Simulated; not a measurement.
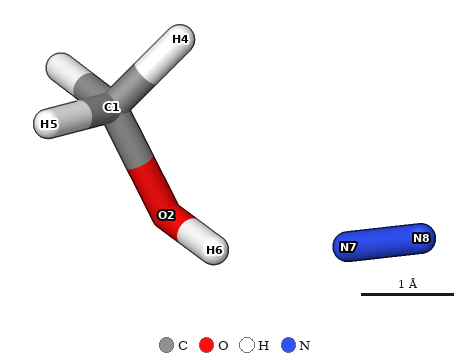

*The structure as given in the input (stick view, seen at a tilt; atoms are numbered from 1 in the order of the input).*

Bond lengths as drawn: C–H 1.09 to 1.10 Å, C–O 1.41 Å, H–O 0.96 Å and N–N 1.09 Å.

# Run report: CH$_{4}$N$_{2}$O, single-point calculation

- system: CH$_{4}$N$_{2}$O, SMILES CO.N#N
- method: RKS r2SCAN-D4/def2-TZVPPD

The geometry: rigid move from PBE0-D4/def2-TZVP.

Input file
```yaml
crystal:
  periodic: [false, false, false]
  atoms:
    - {symbol: C, position_ang: [0.094531, -0.313126, -1.209453]}
    - {symbol: O, position_ang: [-0.984319, 0.419101, -0.679812]}
    - {symbol: H, position_ang: [-0.203924, -0.657022, -2.200521]}
    - {symbol: H, position_ang: [0.339132, -1.195398, -0.604015]}
    - {symbol: H, position_ang: [1.000636, 0.296234, -1.319667]}
    - {symbol: H, position_ang: [-0.743381, 0.712866, 0.201400]}
    - {symbol: N, position_ang: [0.080498, 0.471287, 2.281751]}
    - {symbol: N, position_ang: [0.396859, 0.236550, 3.296947]}
basis:
  gaussian: {orbitals: "def2-TZVPPD.json"}
hamiltonian: {xc: r2scan, dispersion: d4}
```

Command:
```bash
dft run in.yaml --threads 4 --pin off --events-out ev --progress --plain --max-ram 9574MiB
```

The program's output
```
Functional definition: r2SCAN
  name "r2SCAN"
  cite "Furness, Kaplan, Ning, Perdew & Sun, J. Phys. Chem. Lett. 11, 8208 (2020) doi:10.1021/acs.jpclett.0c02405"
  cite "Furness, Kaplan, Ning, Perdew & Sun, J. Phys. Chem. Lett. 11, 9248 (2020) doi:10.1021/acs.jpclett.0c03077"
  parent r2scan
  parameter k0 = 0.174
  parameter k1 = 0.065
  parameter a1 = 4.9479
  exchange = r2scan_x(k0 = k0, k1 = k1, a1 = a1)
  correlation = r2scan_c
952 factors; their error is unknown
mean field evaluation 1: about -6121.4365 eV, gradient 6.1e1 eV
mean field evaluation 2: about -6111.4666 eV, gradient 9.3e1 eV
mean field evaluation 4: about -6128.5491 eV, gradient 4.9e0 eV
mean field evaluation 8: about -6128.5988 eV, gradient 2.2e-1 eV
mean field evaluation 16: about -6128.5790 eV, gradient 2.6e-4 eV
mean field -6128.57900564 eV, -225.2211243570 hartree, gradient 1.1e-5 eV, S^2 0.000000; 0 other end points of the search recorded, 0 dependent functions left out
reference -6128.57902010 eV, -225.2211248888 hartree; 16, 16 occupied and 203, 203 virtual orbitals, 952 factors
Total energy: -6128.59968557 eV, -225.2218843307 hartree
```

Key numbers

```csv
quantity,value
outcome,converged
total energy,−6128.5997 eV
mean-field energy,−6128.5790 eV
dispersion energy,−0.0207 eV
SCF solution under orbital rotations,stable
hardware,"4 threads of Arm Neoverse V2, 23 GiB of memory available, shared host"
wall time,1.9 s (CPU time 6.4 s)
peak memory,0.43 GiB
```
